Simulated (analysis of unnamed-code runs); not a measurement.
# V_F in NaF: formation energy and charge states

An F vacancy (V_F) in NaF (Fm3̄m), in a supercell of 54 atoms, by PBEsol in Quantum ESPRESSO. Zero on the horizontal axis is the valence edge.

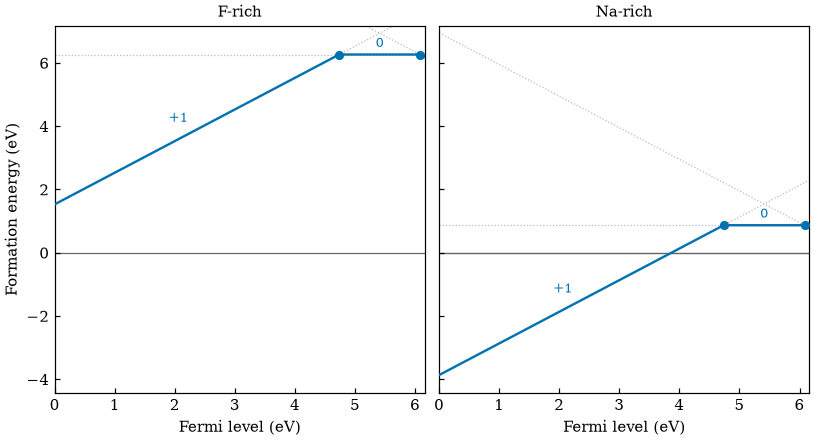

From the valence edge to the conduction edge the lowest charge state goes +1 → 0 → −1. The transition levels are ε(+1/0) = 4.74 eV and ε(0/−1) = 6.08 eV, counted from the valence edge. ε(0/−1) lies so close to a band edge that a cell of 54 atoms can't tell it from a shallow level. Going from F-rich to Na-rich conditions lowers all formation energies by 5.40 eV and leaves the transition levels where they are. Dotted lines continue the other charge states. Under Na-rich conditions the energy falls below zero for some positions of the Fermi level, where the crystal would take up the defect by itself. Each limit is set by that element alone; where another compound of these elements is stable, the true range is narrower. Charge states from +1 to −1 were run. The corrections for finite cell size reach 0.48 eV. PBEsol gives a gap of 6.16 eV, probably less than the measured one, and it can misplace deep levels by an eV or more.

Unless a measurement is named, the values are calculated.

Measured cost of this study's runs, whether or not they are used above (Quantum ESPRESSO's pw.x and pp.x, relaxation of atoms and post-processing, Na27F26, 53 atoms, cutoff 544.2 eV), all on 4 MPI ranks of Arm Neoverse V2, shared host:

| level | charge | wall time |
| --- | --- | --- |
| PBEsol | -1 | 7.2 min |
| PBEsol | +1 | 8.6 min |
| PBEsol, spin-polarised | 0 | 13 min |
